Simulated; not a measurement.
# F₂H₄O₂Si₂: a spread of methods and bases

Aim: run F₂H₄O₂Si₂ under a spread of inputs, and see what each costs and gives.

Program: an electronic-structure code, Gaussian basis. Level of theory: the settings change from run to run. These are calculated values, not measurements.

### 1 The geometry

The structure was relaxed beforehand with PBE0-D4 in a triple-zeta def2 set.

10 atoms, charge 0, spin multiplicity 1.

Atoms are counted from 1 here; the program's logs count them from 0.

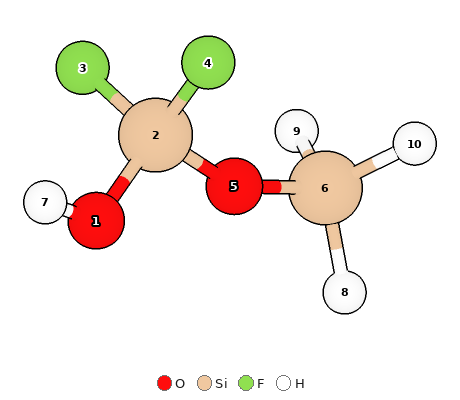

The structure; oxygen red, silicon light orange, fluorine green, hydrogen white; atoms are numbered from 1 in the order of the file.

### 2 r2SCAN/def2-mTZVPP

Options: charge +1, multiplicity 2, restricted open-shell orbitals, a point charge of 2.00 e beside it.

The input, in.yaml:

```yaml
crystal:
  periodic: [false, false, false]
  atoms:
    - {symbol: O, position_ang: [-1.909519, 0.651595, 1.316894]}
    - {symbol: Si, position_ang: [-0.326536, 0.579653, 1.025195]}
    - {symbol: F, position_ang: [0.304594, 2.027263, 0.956688]}
    - {symbol: F, position_ang: [0.435757, -0.150553, 2.201987]}
    - {symbol: O, position_ang: [-0.107487, -0.192003, -0.347882]}
    - {symbol: Si, position_ang: [0.784293, -0.865815, -1.548511]}
    - {symbol: H, position_ang: [-2.217290, 1.093271, 2.109017]}
    - {symbol: H, position_ang: [-0.151239, -1.364233, -2.582990]}
    - {symbol: H, position_ang: [1.687666, 0.157924, -2.128174]}
    - {symbol: H, position_ang: [1.582963, -1.988302, -0.999124]}
basis:
  gaussian: {orbitals: def2-mTZVPP, point_charges: [{charge: 2.00, position_ang: [4.616, 0.606, 0.390]}]}
total_charge: 1
magnetization: {spin_polarized: false, initial_magnetization: 1}
hamiltonian: {xc: {name: r2SCAN}}
output: {forces: true}
```

On the command line:

```bash
$ dft run in.yaml --threads 4 --pin off --events-out ev --progress --plain --max-ram 10444MiB
```

Standard output (excerpt; [...] marks lines left out):

```text
Functional definition: r2SCAN
  name "r2SCAN"
  cite "Furness, Kaplan, Ning, Perdew & Sun, J. Phys. Chem. Lett. 11, 8208 (2020) doi:10.1021/acs.jpclett.0c02405"
  cite "Furness, Kaplan, Ning, Perdew & Sun, J. Phys. Chem. Lett. 11, 9248 (2020) doi:10.1021/acs.jpclett.0c03077"
  parent r2scan
[...]
1326 factors; their error is unknown
[...]
mean field -25338.20082485 eV, -931.1617054639 hartree, gradient 1.8e-6 eV, S^2 0.750000; 18 other end points of the search recorded, 0 dependent functions left out
[...]
reference -25338.20083837 eV, -931.1617059607 hartree; 33, 32 occupied and 137, 138 virtual orbitals, 1326 factors
Total energy: -25338.20083837 eV, -931.1617059607 hartree
Atom 0 at    -1.909519     0.651595     1.316894 Å, force    -0.598809    -0.655971    -0.514146 eV/Å
Atom 1 at    -0.326536     0.579653     1.025195 Å, force     0.825731     1.032864     1.169098 eV/Å
Atom 2 at     0.304594     2.027263     0.956688 Å, force     0.039255    -0.316270    -0.184475 eV/Å
Atom 3 at     0.435757    -0.150553     2.201987 Å, force     0.003077    -0.097985    -0.437353 eV/Å
Atom 4 at    -0.107487    -0.192003    -0.347882 Å, force     0.362920    -0.704848    -0.484020 eV/Å
Atom 5 at     0.784293    -0.865815    -1.548511 Å, force    -0.424166     0.781046    -0.918509 eV/Å
Atom 6 at    -2.217290     1.093271     2.109017 Å, force    -0.805895     0.658204     0.864076 eV/Å
Atom 7 at    -0.151239    -1.364233    -2.582990 Å, force    -0.295636    -0.440069    -0.242663 eV/Å
Atom 8 at     1.687666     0.157924    -2.128174 Å, force     0.186745     0.034182     0.291396 eV/Å
Atom 9 at     1.582963    -1.988302    -0.999124 Å, force     0.018921    -0.531031     0.282336 eV/Å
Dipole moment:    -0.822100    -0.484468    -0.506801 e Å
```

Wall time 24 s (4 threads of INTEL XEON PLATINUM 8581C at 2.10GHz, shared host); peak memory 0.59 GiB.

Largest force 1.765 eV/Å.

### 3 r2SCANh/6-31G

This run has atoms shaken by 0.15 Å.

The input, in.yaml:

```yaml
crystal:
  periodic: [false, false, false]
  atoms:
    - {symbol: O, position_ang: [-1.823693, 0.564350, 1.031137]}
    - {symbol: Si, position_ang: [-0.164747, 0.681407, 1.146168]}
    - {symbol: F, position_ang: [0.252379, 2.077965, 1.102785]}
    - {symbol: F, position_ang: [0.496199, -0.047192, 2.211831]}
    - {symbol: O, position_ang: [-0.300795, -0.070606, -0.246405]}
    - {symbol: Si, position_ang: [0.681143, -0.663740, -1.646554]}
    - {symbol: H, position_ang: [-2.132104, 0.818515, 2.025449]}
    - {symbol: H, position_ang: [-0.134523, -1.538151, -2.355881]}
    - {symbol: H, position_ang: [1.643626, 0.110078, -2.430787]}
    - {symbol: H, position_ang: [1.701179, -2.122103, -1.016528]}
basis:
  gaussian: {orbitals: 6-31G}
hamiltonian: {xc: {name: r2SCANh}}
output: {forces: true}
```

The command is unchanged.

Standard output (excerpt; [...] marks lines left out):

```text
Functional definition: r2SCANh
  name "r2SCANh"
  cite "Bursch, Neugebauer, Ehlert & Grimme, J. Chem. Phys. 156, 134105 (2022) doi:10.1063/5.0086040"
  cite "Furness, Kaplan, Ning, Perdew & Sun, J. Phys. Chem. Lett. 11, 8208 (2020) doi:10.1021/acs.jpclett.0c02405"
  cite "Furness, Kaplan, Ning, Perdew & Sun, J. Phys. Chem. Lett. 11, 9248 (2020) doi:10.1021/acs.jpclett.0c03077"
  parent r2scan
[...]
710 factors; integrals over basis functions are off by at most 2.0e-4 eV
[...]
mean field -25336.75593009 eV, -931.1086065606 hartree, gradient 7.8e-6 eV, S^2 0.000000; 0 other end points of the search recorded, 0 dependent functions left out
[...]
reference -25336.75594161 eV, -931.1086069842 hartree; 33, 33 occupied and 37, 37 virtual orbitals, 710 factors
Total energy: -25336.75594161 eV, -931.1086069842 hartree
Atom 0 at    -1.823693     0.564350     1.031137 Å, force    -3.069000     1.846072     6.370557 eV/Å
Atom 1 at    -0.164747     0.681407     1.146168 Å, force    -8.824163    -4.014619    -7.714892 eV/Å
Atom 2 at     0.252379     2.077965     1.102785 Å, force     3.799924    10.599648     0.000714 eV/Å
Atom 3 at     0.496199    -0.047192     2.211831 Å, force     5.500380    -5.562371     8.756500 eV/Å
Atom 4 at    -0.300795    -0.070606    -0.246405 Å, force     4.631066    -2.302446    -6.416007 eV/Å
Atom 5 at     0.681143    -0.663740    -1.646554 Å, force     1.468293    -2.530668     3.937075 eV/Å
Atom 6 at    -2.132104     0.818515     2.025449 Å, force    -0.664206    -0.629797    -2.686878 eV/Å
Atom 7 at    -0.134523    -1.538151    -2.355881 Å, force    -1.718146    -0.753277    -1.482700 eV/Å
Atom 8 at     1.643626     0.110078    -2.430787 Å, force     0.085273     0.907342    -0.104957 eV/Å
Atom 9 at     1.701179    -2.122103    -1.016528 Å, force    -1.209420     2.440116    -0.659411 eV/Å
Dipole moment:     0.239019     0.245092     0.007181 e Å
```

Run time: 1.5 s. Hardware: 4 threads of INTEL XEON PLATINUM 8581C at 2.10GHz, shared host.

Largest force 12.390 eV/Å, dipole 1.64 D.

### 4 r2SCAN0/def2-mTZVP

Options: multiplicity 3, coordinates scaled by 1.05, D3(BJ) dispersion.

The input, in.yaml:

```yaml
crystal:
  periodic: [false, false, false]
  atoms:
    - {symbol: O, position_ang: [-2.004995, 0.684175, 1.382739]}
    - {symbol: Si, position_ang: [-0.342863, 0.608636, 1.076454]}
    - {symbol: F, position_ang: [0.319824, 2.128626, 1.004523]}
    - {symbol: F, position_ang: [0.457545, -0.158080, 2.312087]}
    - {symbol: O, position_ang: [-0.112862, -0.201603, -0.365276]}
    - {symbol: Si, position_ang: [0.823507, -0.909105, -1.625936]}
    - {symbol: H, position_ang: [-2.328155, 1.147934, 2.214468]}
    - {symbol: H, position_ang: [-0.158801, -1.432444, -2.712139]}
    - {symbol: H, position_ang: [1.772049, 0.165820, -2.234583]}
    - {symbol: H, position_ang: [1.662111, -2.087717, -1.049081]}
basis:
  gaussian: {orbitals: def2-mTZVP}
magnetization: {spin_polarized: true, initial_magnetization: 2}
hamiltonian: {xc: {name: r2SCAN0}, dispersion: d3bj}
```

The command is unchanged.

Standard output (excerpt; [...] marks lines left out):

```text
Warning: the engine holds no damping parameters fitted to this dispersion correction and functional, so the run takes those fitted to r2scan0 beside the three-body term, which d3bj leaves out (hamiltonian.dispersion, under Limitations)
Functional definition: r2SCAN0
  name "r2SCAN0"
  cite "Bursch, Neugebauer, Ehlert & Grimme, J. Chem. Phys. 156, 134105 (2022) doi:10.1063/5.0086040"
  cite "Furness, Kaplan, Ning, Perdew & Sun, J. Phys. Chem. Lett. 11, 8208 (2020) doi:10.1021/acs.jpclett.0c02405"
  cite "Furness, Kaplan, Ning, Perdew & Sun, J. Phys. Chem. Lett. 11, 9248 (2020) doi:10.1021/acs.jpclett.0c03077"
  parent r2scan
[...]
1212 factors; their error is unknown
[...]
mean field -25344.80252918 eV, -931.4043136231 hartree, gradient 6.3e-6 eV, S^2 2.015466; 6 other end points of the search recorded, 0 dependent functions left out
reference -25344.80254273 eV, -931.4043141210 hartree; 34, 32 occupied and 108, 110 virtual orbitals, 1212 factors
Total energy: -25344.86686494 eV, -931.4066779186 hartree
```

Wall time 15 s (4 threads of INTEL XEON PLATINUM 8581C at 2.10GHz, shared host); peak memory 0.86 GiB.

⟨S²⟩ 2.015.

### 5 wB97M-V/6-31G

Options: high accuracy, the search for lower states set to light.

The input, in.yaml:

```yaml
crystal:
  periodic: [false, false, false]
  atoms:
    - {symbol: O, position_ang: [-1.909519, 0.651595, 1.316894]}
    - {symbol: Si, position_ang: [-0.326536, 0.579653, 1.025195]}
    - {symbol: F, position_ang: [0.304594, 2.027263, 0.956688]}
    - {symbol: F, position_ang: [0.435757, -0.150553, 2.201987]}
    - {symbol: O, position_ang: [-0.107487, -0.192003, -0.347882]}
    - {symbol: Si, position_ang: [0.784293, -0.865815, -1.548511]}
    - {symbol: H, position_ang: [-2.217290, 1.093271, 2.109017]}
    - {symbol: H, position_ang: [-0.151239, -1.364233, -2.582990]}
    - {symbol: H, position_ang: [1.687666, 0.157924, -2.128174]}
    - {symbol: H, position_ang: [1.582963, -1.988302, -0.999124]}
basis:
  gaussian: {orbitals: 6-31G}
hamiltonian: {xc: {name: wB97M-V}}
accuracy: high
scf: {lower_state_search: light}
output: {forces: true}
```

Launched as before.

Standard output (excerpt; [...] marks lines left out):

```text
Functional definition: wB97M-V
  name "wB97M-V"
  cite "Mardirossian & Head-Gordon, J. Chem. Phys. 144, 214110 (2016) doi:10.1063/1.4952647"
  cite "Becke, J. Chem. Phys. 107, 8554 (1997) doi:10.1063/1.475007"
  cite "Vydrov & Van Voorhis, J. Chem. Phys. 133, 244103 (2010) doi:10.1063/1.3521275"
  # Of w^i u^j: cxij and so on, Table III.
[...]
  gx(w, u) = 1 - cx + cx01*u + cx10*w
  gss(w, u) = css00 + css04*u^4 + css10*w + css20*w^2 + css43*w^4*u^3
  gos(w, u) = cos00 + cos10*w + (cos20 + cos21*u)*w^2 + (cos60 + cos61*u)*w^6
[...]
      + integral(e_c_pw_mod_opposite_spin*gos(b97_w_opposite, b97_u_opposite)) + vv10(b, c)
1638 factors; integrals over basis functions are off by at most 4.6e-9 eV
412 factors; integrals over basis functions are off by at most 2.2e-9 eV
[...]
Atom 0 at    -1.909519     0.651595     1.316894 Å, force    -1.861076     0.243378     0.619526 eV/Å
Atom 1 at    -0.326536     0.579653     1.025195 Å, force    -1.059068    -1.137004    -1.900342 eV/Å
Atom 2 at     0.304594     2.027263     0.956688 Å, force     1.412388     3.247411    -0.067818 eV/Å
Atom 3 at     0.435757    -0.150553     2.201987 Å, force     1.701894    -1.565513     2.671294 eV/Å
Atom 4 at    -0.107487    -0.192003    -0.347882 Å, force    -0.357843     0.087184     0.151680 eV/Å
Atom 5 at     0.784293    -0.865815    -1.548511 Å, force     0.803554    -0.959896    -1.703308 eV/Å
Atom 6 at    -2.217290     1.093271     2.109017 Å, force    -0.846095     0.168597     0.380348 eV/Å
Atom 7 at    -0.151239    -1.364233    -2.582990 Å, force    -0.074918    -0.074886    -0.153199 eV/Å
Atom 8 at     1.687666     0.157924    -2.128174 Å, force     0.148023     0.145315    -0.076723 eV/Å
Atom 9 at     1.582963    -1.988302    -0.999124 Å, force     0.133140    -0.154586     0.078542 eV/Å
Dipole moment:    -0.013612    -0.042266    -0.057519 e Å
```

Wall time 16 s (4 threads of INTEL XEON PLATINUM 8581C at 2.10GHz, shared host); peak memory 0.63 GiB.

Largest force 3.542 eV/Å, dipole 0.35 D.

### 6 r2SCAN50/x2c-TZVPPall

This run has D4 dispersion, the search for lower states set to off.

Changes to in.yaml since step 5:

```diff
@@ -14,6 +14,5 @@
 basis:
-  gaussian: {orbitals: 6-31G}
-hamiltonian: {xc: {name: wB97M-V}}
-accuracy: high
-scf: {lower_state_search: light}
+  gaussian: {orbitals: x2c-TZVPPall}
+hamiltonian: {xc: {name: r2SCAN50}, dispersion: d4}
+scf: {lower_state_search: off}
 output: {forces: true}
```

Same command.

Standard output (excerpt; [...] marks lines left out):

```text
Functional definition: r2SCAN50
  name "r2SCAN50"
  cite "Bursch, Neugebauer, Ehlert & Grimme, J. Chem. Phys. 156, 134105 (2022) doi:10.1063/5.0086040"
  cite "Furness, Kaplan, Ning, Perdew & Sun, J. Phys. Chem. Lett. 11, 8208 (2020) doi:10.1021/acs.jpclett.0c02405"
  cite "Furness, Kaplan, Ning, Perdew & Sun, J. Phys. Chem. Lett. 11, 9248 (2020) doi:10.1021/acs.jpclett.0c03077"
  parent r2scan
[...]
1582 factors; their error is unknown
[...]
mean field -25393.12711273 eV, -933.1802093132 hartree, gradient 4.6e-6 eV, S^2 0.000000; 0 other end points of the search recorded, 0 dependent functions left out
[...]
reference -25393.12711985 eV, -933.1802095747 hartree; 33, 33 occupied and 231, 231 virtual orbitals, 1582 factors
Total energy: -25393.20232747 eV, -933.1829734039 hartree
Relativity: scalar
[...]
Atom 1 at    -0.326536     0.579653     1.025195 Å, force     0.086063     0.008900     0.005050 eV/Å
Atom 2 at     0.304594     2.027263     0.956688 Å, force    -0.338579    -0.782192     0.055728 eV/Å
Atom 3 at     0.435757    -0.150553     2.201987 Å, force    -0.410018     0.410214    -0.626874 eV/Å
Atom 4 at    -0.107487    -0.192003    -0.347882 Å, force     0.237679     0.141527     0.248628 eV/Å
Atom 5 at     0.784293    -0.865815    -1.548511 Å, force    -0.170097     0.112311     0.199141 eV/Å
Atom 6 at    -2.217290     1.093271     2.109017 Å, force     0.217652    -0.322399    -0.577377 eV/Å
Atom 7 at    -0.151239    -1.364233    -2.582990 Å, force     0.173665     0.091532     0.190448 eV/Å
Atom 8 at     1.687666     0.157924    -2.128174 Å, force    -0.165946    -0.182052     0.111483 eV/Å
Atom 9 at     1.582963    -1.988302    -0.999124 Å, force    -0.146945     0.207093    -0.093469 eV/Å
Dipole moment:    -0.130393    -0.011698    -0.002106 e Å
Checks for a lower state left out: stability, starts, cluster_reference, orbital_swaps, neighbouring_geometries, increment
```

Run time: 4 s. Hardware: 4 threads of INTEL XEON PLATINUM 8581C at 2.10GHz, shared host; peak memory 0.83 GiB.

Largest force 0.854 eV/Å, dipole 0.63 D.

(Continued in part 2 of 2.)

Hardware used for the timed runs behind this: 4 threads of Intel Xeon Platinum 8581C. The machines were shared, and the program was a development build.
